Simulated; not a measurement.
**Run report: TaN, single-point calculation (part 1 of 2)**

The run: single-point calculation of TaN (slab, 28 atoms in the cell). Method and program: DFT, PBEsol, plane waves, PAW, no spin polarisation.

The structure derives from an entry of the Crystallography Open Database.

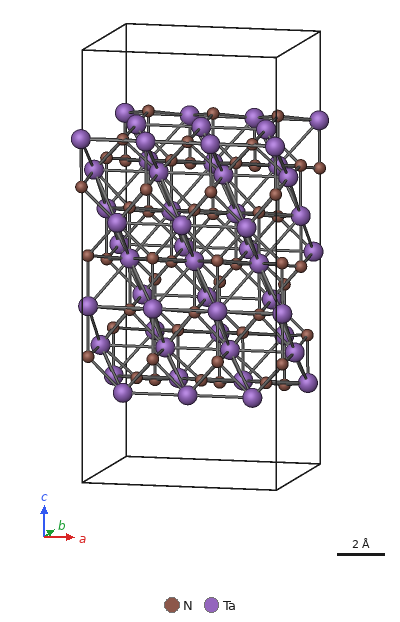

**Figure 1.** The structure (ball-and-stick view of the 3 × 1 repeat of the cell, with the vacuum cut short, seen slightly off an axis). An atom can appear more than once, as a periodic image.

**The input**
```yaml
crystal:
  lattice:
    - [2.889465742, 0.0, 0.0]
    - [0.0, 7.7068777266, 0.0]
    - [0.0, 0.0, 27.0519868579]
  atoms:
    - { symbol: "N", position: [0.5, 0.9181683266, 0.2793563989] }
    - { symbol: Ta, position: [0.5, 0.1885971634, 0.2894564497] }
    - { symbol: Ta, position: [0.0, 0.7167745501, 0.2929454602] }
    - { symbol: "N", position: [0.5, 0.4996186882, 0.3004016742] }
    - { symbol: "N", position: [0.0, 0.1345141117, 0.3480979647] }
    - { symbol: Ta, position: [0.0, 0.4167940288, 0.3551567469] }
    - { symbol: Ta, position: [0.5, 0.91647981, 0.3595843373] }
    - { symbol: "N", position: [0.0, 0.7029424896, 0.3708660756] }
    - { symbol: "N", position: [0.5, 0.3479342169, 0.4171350392] }
    - { symbol: Ta, position: [0.5, 0.6296877698, 0.4298867309] }
    - { symbol: Ta, position: [0.0, 0.1344606931, 0.4297377137] }
    - { symbol: "N", position: [0.5, 0.9178718862, 0.4417935418] }
    - { symbol: "N", position: [0.0, 0.5577282141, 0.4880804996] }
    - { symbol: Ta, position: [0.0, 0.8433918962, 0.4999999895] }
    - { symbol: Ta, position: [0.5, 0.3433919014, 0.4999999883] }
    - { symbol: "N", position: [0.0, 0.1290555124, 0.511919459] }
    - { symbol: "N", position: [0.5, 0.768911878, 0.5582064711] }
    - { symbol: Ta, position: [0.5, 0.0570959326, 0.5701132317] }
    - { symbol: Ta, position: [0.0, 0.5523231626, 0.5702623131] }
    - { symbol: "N", position: [0.5, 0.338849616, 0.5828649861] }
    - { symbol: "N", position: [0.0, 0.9838411757, 0.6291338658] }
    - { symbol: Ta, position: [0.0, 0.2699897824, 0.6448432837] }
    - { symbol: Ta, position: [0.5, 0.7703038391, 0.6404156322] }
    - { symbol: "N", position: [0.0, 0.5522695936, 0.6519020066] }
    - { symbol: "N", position: [0.5, 0.1871649861, 0.6995984025] }
    - { symbol: Ta, position: [0.5, 0.4981866068, 0.7105435816] }
    - { symbol: Ta, position: [0.0, 0.9700091965, 0.7070545563] }
    - { symbol: "N", position: [0.5, 0.7686154505, 0.7206435995] }
basis:
  ecutwfc: 420
kpoints:
  mp_grid: { grid: [6, 2, 1] }
hamiltonian:
  xc: pbesol
scf:
  occupations: { method: tetrahedron_uncorrected }
output:
  forces: true
  eigenvalues: true
efield:
  axis: 3
  dipole_correction: true
  ramp_width: 0.04
```

Hardware: 4 threads of Arm Neoverse V1, 24 GiB of memory available, shared host.

Launch command:
```bash
dft run input.yaml --threads 4 --pin off --max-ram 10240MiB --backend cpu --events-out ev --progress --plain --runs-dir out
```

**Log**
```
band count auto-derived: 158 (N_el = 252.0; filled up to band 126; 154 by the electrons, moments and atoms)
Engine: dft, aarch64-unknown-linux-gnu
Pseudopotentials: kind: paw
Pseudopotential: N, paw, valence charge 5, recommended cutoff 420 eV (normal), N.paw
Pseudopotential: Ta, paw, valence charge 13, recommended cutoff 420 eV (normal), Ta.paw
Functional definition: PBEsol
  exchange = pbesol_x
  correlation = pbesol_c
Crystal: 28 atoms, lattice volume = 602.414 Å³
Basis set: ecut = 420 eV, 11763 PW (Γ), exchange–correlation on 40×108×384 points (8 copies of the dense FFT grid, shifted against one another)
Bands: 158, of which v1, the nominal top of the filled ones, is band 126 counted from 1 (125 counted from 0)
Symmetry: 2 space group operations
k-points: 8 of 12
Non-local potential: N, projectors of the file, l = 0: 2, l = 1: 2, l = 2: 1
Non-local potential: Ta, projectors of the file, l = 0: 3, l = 1: 2, l = 2: 2, l = 3: 1
PAW form: soft (Blöchl's): semilocal exchange-correlation on the pseudo side does not see the compensation charge
PAW frozen core: N, regenerated for the run's functional, and the local potential with it (the file was generated under x = pbe(κ = 0.804, μ = 0.2195149727645171), c = pbe(β = 0.06672455060314922))
PAW frozen core: Ta, regenerated for the run's functional, and the local potential with it (the file was generated under x = pbe(κ = 0.804, μ = 0.2195149727645171), c = pbe(β = 0.06672455060314922))
PAW one-centre angular grid: N, 110 points (default); XC on 64 Gauss nodes
PAW one-centre angular grid: Ta, 590 points (default); XC on 64 Gauss nodes
Initial density: superposition of atomic densities (neutral atoms: chi_scale 0, normalization atom), corrected by the library's trained network
Initial wavefunctions: pseudopotential atomic-orbital guess
Functional: x = pbesol(κ = 0.804, μ = 0.12345679012345678), c = pbesol(β = 0.046)
SCF iter   1: F=—  HF=-142613.100270 eV  |F-HF|=—  |Δ(HF+E_count)|=         —  Δρ=1.32e-2  dr2=8.41e0  ethr=1.77e-3  p=-0.000 e·Å  D=-1.61e-8 V/Å  ΔV_dip=0.00 eV  dr2_dipole=5.98e-6  V_vac-E_F(+/−)=4.06/4.06 eV  ⟨swp⟩=8.4  Hψ=5469  notcnv=0  defer=161
efield: sawtooth ramp at fractional position 0.9800 (placed from the atoms, in the widest stretch of the axis that holds none; the zero of the levels goes with the place), width 0.0400; the density the first Hamiltonian is built on has a dipole p = -0.000 e·Å; the dipole correction subtracts the counter field D = -1.61e-8 V/Å, which shifts the + side's vacuum level by +0.00 eV against the − side's; the planar-averaged density in the ramp window peaks in size at 5.5e-6 e/Å³
preconditioner: auto → none  [metal: no gap  n_scr=114 (ndim 8)  ℏωp=17.9 eV  f_vac=0.454  sad-step TF]
SCF iter   2: F=—  HF=-142612.756291 eV  |F-HF|=—  |Δ(HF+E_count)|=   3.44e-1  Δρ=4.25e-3  dr2=1.42e0  ethr=1.77e-3  p=0.000 e·Å  D=2.86e-8 V/Å  ΔV_dip=-0.00 eV  dr2_dipole=2.02e-6  V_vac-E_F(+/−)=4.08/4.08 eV  ⟨swp⟩=1.4  Hψ=1461  notcnv=0  defer=183  κ⁻¹=1.0e0(r=1)
SCF iter   3: F=—  HF=-142613.314999 eV  |F-HF|=—  |Δ(HF+E_count)|=   5.59e-1  Δρ=1.20e-2  dr2=2.15e1  ethr=5.62e-4  p=-0.005 e·Å  D=-1.36e-3 V/Å  ΔV_dip=0.04 eV  dr2_dipole=1.35e-1  V_vac-E_F(+/−)=3.37/3.34 eV  ⟨swp⟩=4.6  Hψ=2977  notcnv=0  defer=194  κ⁻¹=2.9e-2(r=2)
SCF iter   4: F=—  HF=-142613.029672 eV  |F-HF|=—  |Δ(HF+E_count)|=   2.85e-1  Δρ=9.17e-3  dr2=2.79e1  ethr=5.62e-4  p=0.081 e·Å  D=2.44e-2 V/Å  ΔV_dip=-0.66 eV  dr2_dipole=2.35e1  V_vac-E_F(+/−)=3.45/4.11 eV  ⟨swp⟩=3.6  Hψ=2810  notcnv=0  defer=194  κ⁻¹=1.0e-2(r=3)
SCF iter   5: F=—  HF=-142612.718099 eV  |F-HF|=—  |Δ(HF+E_count)|=   3.12e-1  Δρ=2.70e-3  dr2=9.19e-1  ethr=5.62e-4  p=-0.013 e·Å  D=-3.84e-3 V/Å  ΔV_dip=0.10 eV  dr2_dipole=5.99e-1  V_vac-E_F(+/−)=3.80/3.69 eV  ⟨swp⟩=3.1  Hψ=2159  notcnv=0  defer=194  κ⁻¹=7.2e-4(r=4)
SCF iter   6: F=—  HF=-142612.704335 eV  |F-HF|=—  |Δ(HF+E_count)|=   1.38e-2  Δρ=2.14e-3  dr2=2.71e-1  ethr=3.65e-4  p=-0.001 e·Å  D=-2.01e-4 V/Å  ΔV_dip=0.01 eV  dr2_dipole=1.93e-3  V_vac-E_F(+/−)=3.82/3.81 eV  ⟨swp⟩=1.8  Hψ=1481  notcnv=0  defer=194  κ⁻¹=1.9e-4(r=5)
SCF iter   7: F=—  HF=-142612.694851 eV  |F-HF|=—  |Δ(HF+E_count)|=   9.48e-3  Δρ=1.18e-3  dr2=4.40e-2  ethr=1.07e-4  p=0.003 e·Å  D=8.07e-4 V/Å  ΔV_dip=-0.02 eV  dr2_dipole=2.14e-4  V_vac-E_F(+/−)=3.76/3.78 eV  ⟨swp⟩=2.5  Hψ=1507  notcnv=0  defer=194  κ⁻¹=1.1e-4(r=6)
SCF iter   8: F=—  HF=-142612.694367 eV  |F-HF|=—  |Δ(HF+E_count)|=   4.83e-4  Δρ=9.31e-4  dr2=4.90e-2  ethr=1.74e-5  p=-0.005 e·Å  D=-1.45e-3 V/Å  ΔV_dip=0.04 eV  dr2_dipole=4.67e-4  V_vac-E_F(+/−)=3.77/3.73 eV  ⟨swp⟩=3.0  Hψ=1736  notcnv=0  defer=194  κ⁻¹=6.0e-5(r=7)
SCF iter   9: F=—  HF=-142612.692114 eV  |F-HF|=—  |Δ(HF+E_count)|=   2.25e-3  Δρ=4.77e-4  dr2=6.26e-3  ethr=1.74e-5  p=0.001 e·Å  D=2.82e-4 V/Å  ΔV_dip=-0.01 eV  dr2_dipole=4.80e-5  V_vac-E_F(+/−)=3.74/3.75 eV  ⟨swp⟩=2.0  Hψ=1324  notcnv=0  defer=194  κ⁻¹=1.4e-5(r=8)
SCF iter  10: F=—  HF=-142612.691905 eV  |F-HF|=—  |Δ(HF+E_count)|=   2.09e-4  Δρ=2.48e-4  dr2=9.52e-4  ethr=2.48e-6  p=-0.000 e·Å  D=-4.37e-5 V/Å  ΔV_dip=0.00 eV  dr2_dipole=1.47e-7  V_vac-E_F(+/−)=3.73/3.73 eV  ⟨swp⟩=3.0  Hψ=1560  notcnv=0  defer=194  κ⁻¹=3.7e-6(r=8)
SCF iter  11: F=—  HF=-142612.691962 eV  |F-HF|=—  |Δ(HF+E_count)|=   5.68e-5  Δρ=1.70e-4  dr2=7.48e-4  ethr=3.78e-7  p=-0.000 e·Å  D=-2.08e-5 V/Å  ΔV_dip=0.00 eV  dr2_dipole=9.90e-8  V_vac-E_F(+/−)=3.73/3.72 eV  ⟨swp⟩=3.1  Hψ=1808  notcnv=0  defer=194  κ⁻¹=3.3e-6(r=8)
SCF iter  12: F=—  HF=-142612.691888 eV  |F-HF|=—  |Δ(HF+E_count)|=   7.39e-5  Δρ=6.26e-5  dr2=9.76e-5  ethr=2.97e-7  p=0.000 e·Å  D=3.64e-5 V/Å  ΔV_dip=-0.00 eV  dr2_dipole=2.83e-6  V_vac-E_F(+/−)=3.73/3.73 eV  ⟨swp⟩=3.5  Hψ=1608  notcnv=0  defer=191  κ⁻¹=1.1e-6(r=8)
SCF iter  13: F=—  HF=-142612.692411 eV  |F-HF|=—  |Δ(HF+E_count)|=   5.23e-4  Δρ=7.57e-5  dr2=2.81e-4  ethr=3.87e-8  p=-0.000 e·Å  D=-5.53e-5 V/Å  ΔV_dip=0.00 eV  dr2_dipole=3.09e-7  V_vac-E_F(+/−)=3.73/3.73 eV  ⟨swp⟩=3.6  Hψ=1985  notcnv=0  defer=191  κ⁻¹=2.4e-5(r=8)
SCF iter  14: F=—  HF=-142612.692400 eV  |F-HF|=—  |Δ(HF+E_count)|=   1.07e-5  Δρ=3.81e-5  dr2=1.19e-4  ethr=3.87e-8  p=-0.000 e·Å  D=-2.92e-5 V/Å  ΔV_dip=0.00 eV  dr2_dipole=6.91e-5  V_vac-E_F(+/−)=3.73/3.73 eV  ⟨swp⟩=3.2  Hψ=1568  notcnv=0  defer=191  κ⁻¹=7.7e-5(r=8)
SCF iter  15: F=—  HF=-142612.692413 eV  |F-HF|=—  |Δ(HF+E_count)|=   1.29e-5  Δρ=6.22e-5  dr2=1.28e-3  ethr=3.87e-8  p=0.001 e·Å  D=1.72e-4 V/Å  ΔV_dip=-0.00 eV  dr2_dipole=1.10e-3  V_vac-E_F(+/−)=3.73/3.73 eV  ⟨swp⟩=2.6  Hψ=1203  notcnv=0  defer=191  κ⁻¹=9.0e-5(r=8)
SCF iter  16: F=—  HF=-142612.692398 eV  |F-HF|=—  |Δ(HF+E_count)|=   1.49e-5  Δρ=1.42e-5  dr2=1.28e-5  ethr=3.87e-8  p=-0.000 e·Å  D=-8.94e-6 V/Å  ΔV_dip=0.00 eV  dr2_dipole=5.03e-7  V_vac-E_F(+/−)=3.73/3.73 eV  ⟨swp⟩=2.4  Hψ=1209  notcnv=0  defer=191  κ⁻¹=8.8e-5(r=8)
SCF iter  17: F=—  HF=-142612.692399 eV  |F-HF|=—  |Δ(HF+E_count)|=   9.56e-7  Δρ=2.03e-5  dr2=5.15e-5  ethr=5.06e-9  p=-0.000 e·Å  D=-1.05e-5 V/Å  ΔV_dip=0.00 eV  dr2_dipole=6.04e-7  V_vac-E_F(+/−)=3.73/3.73 eV  ⟨swp⟩=3.1  Hψ=1610  notcnv=0  defer=191  κ⁻¹=2.8e-4(r=8)
SCF iter  18: F=—  HF=-142612.692398 eV  |F-HF|=—  |Δ(HF+E_count)|=   1.21e-6  Δρ=1.12e-5  dr2=8.38e-6  ethr=5.06e-9  p=0.000 e·Å  D=1.02e-5 V/Å  ΔV_dip=-0.00 eV  dr2_dipole=4.46e-7  V_vac-E_F(+/−)=3.73/3.73 eV  ⟨swp⟩=3.0  Hψ=1524  notcnv=0  defer=191  κ⁻¹=1.5e-4(r=8)
SCF iter  19: F=—  HF=-142612.692398 eV  |F-HF|=—  |Δ(HF+E_count)|=   2.32e-7  Δρ=1.20e-5  dr2=7.95e-6  ethr=3.33e-9  p=-0.000 e·Å  D=-1.88e-5 V/Å  ΔV_dip=0.00 eV  dr2_dipole=4.50e-7  V_vac-E_F(+/−)=3.73/3.73 eV  ⟨swp⟩=2.8  Hψ=1472  notcnv=0  defer=191  κ⁻¹=1.1e-4(r=8)
SCF iter  20: F=—  HF=-142612.692398 eV  |F-HF|=—  |Δ(HF+E_count)|=   3.31e-7  Δρ=5.18e-6  dr2=6.92e-7  ethr=3.16e-9  p=0.000 e·Å  D=1.40e-6 V/Å  ΔV_dip=-0.00 eV  dr2_dipole=4.17e-9  V_vac-E_F(+/−)=3.73/3.73 eV  ⟨swp⟩=2.2  Hψ=1268  notcnv=0  defer=191  κ⁻¹=5.1e-5(r=8)
SCF iter  21: F=—  HF=-142612.692398 eV  |F-HF|=—  |Δ(HF+E_count)|=   2.30e-8  Δρ=3.51e-6  dr2=4.02e-7  ethr=2.75e-10  p=0.000 e·Å  D=5.95e-7 V/Å  ΔV_dip=-0.00 eV  dr2_dipole=3.55e-9  V_vac-E_F(+/−)=3.73/3.73 eV  ⟨swp⟩=3.1  Hψ=1626  notcnv=0  defer=191  κ⁻¹=1.4e-5(r=8)
SCF iter  22: F=—  HF=-142612.692398 eV  |F-HF|=—  |Δ(HF+E_count)|=   2.93e-8  Δρ=2.47e-6  dr2=1.22e-7  ethr=1.60e-10  p=-0.000 e·Å  D=-6.82e-7 V/Å  ΔV_dip=0.00 eV  dr2_dipole=5.81e-12  V_vac-E_F(+/−)=3.73/3.73 eV  ⟨swp⟩=3.1  Hψ=1561  notcnv=0  defer=191  κ⁻¹=5.8e-6(r=8)
SCF iter  23: F=-142612.692398 eV  HF=-142612.692398 eV  |F-HF|=4.48e-8  |Δ(HF+E_count)|=   2.05e-8  Δρ=1.62e-6  dr2=5.35e-8  ethr=3.97e-11  p=0.000 e·Å  D=1.84e-7 V/Å  ΔV_dip=-0.00 eV  dr2_dipole=8.17e-10  V_vac-E_F(+/−)=3.73/3.73 eV  ⟨swp⟩=14.2  Hψ=6113  notcnv=0
SCF 1 converged in 23 iterations: F = -142612.692398 eV  dr2 = 5.35e-8
  greatest PAW one-centre occupation: 1.000 electrons in one spin orbital (limit 2), on the Ta atom at site 6 (counted from 0), in its partial waves of l = 0
```

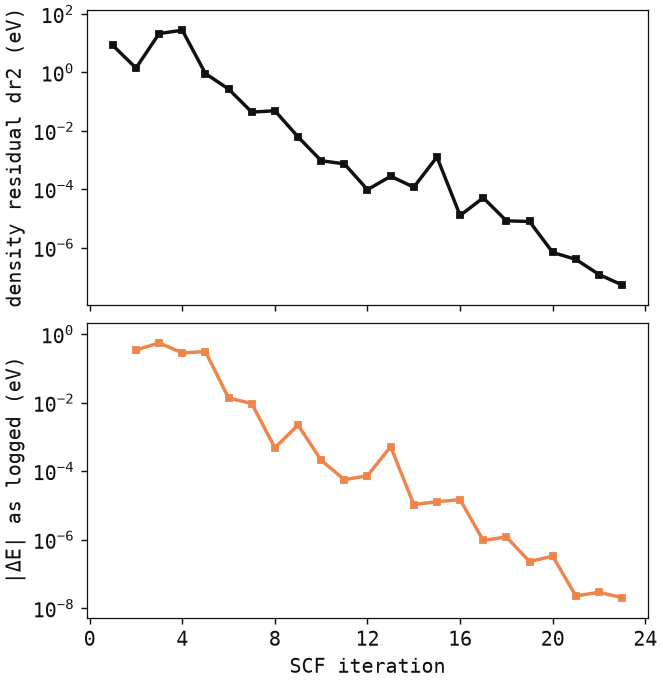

**Figure 2.** Convergence of the self-consistent field: density residual dr2 and size of the energy change against the SCF iteration. The residual falls unevenly and jumps up by a factor of two or more 4 times on the way down.

```
SCF converged after 23 iterations
Stability not checked: this state was not tested for a lower state beside it, because the mixer in use, unlike msr1, does not test its closes by its own steps (another_mixer; see scf.mixing.algorithm and scf.lower_state_search)
Free energy (F): -142612.692398 eV
Harris-Foulkes:  -142612.692398 eV  (|F-HF|=4.48e-8)
Internal energy: -142612.666917 eV  (E = F + TS)
E sigma→0 (E₀):  -142612.692398 eV
Entropy (-TS):   -0.025481 eV (-0.910 meV/atom)
Fermi energy:    8.187111 eV
Dipole field:    D = 0.000022 V/Å  (p = 0.000074 e·Å, saw-weighted, corrected)
Work function:   Φ+ = 3.7271 eV   Φ− = 3.7277 eV
Levels:          The Fermi level and band energies are counted from a zero that moves with the ramp; work functions are not
--- Per-component energies (eV) ---
  E_band       = -3703.550008
  E_kinetic    = 6979.377479
  E_local      = -312253.422462  (includes V_loc(G=0)·N_el)
  E_nonlocal   = 883.520560
  E_hartree    = 153253.666529
  E_xc         = -3882.244462
  E_vxc        = -3932.145335  (∫ρ·V_xc dr)
  E_paw        = -117534.684348  (= ΣΔE_a)
  E_vpaw       = -1888.226825  (= ΣTr[D̂ρ^β])
  E_aug_tail   = 0.002993  (compensation charges beyond the density's cutoff)
  E_efield     = 0.000000  (sawtooth field / dipole correction)
  E_vefield    = 0.000000  (∫n·V_field dr)
  E_ewald      = 129937.732360
  E_core_change = 3.384434  (= ΣΔE_core)
  E_smearing   = -0.025481  (= −TS)
  E_closure    = -0.000000  (closes the sum)
  Σ components = -142612.692398   (vs F -142612.692398, Δ=0.00e0)
```

Run time: the run behind this (28 atoms in its input) needed 52 s of wall time on 4 threads of Arm Neoverse V1. The machine was shared, so the time is rough. The program was a development build.
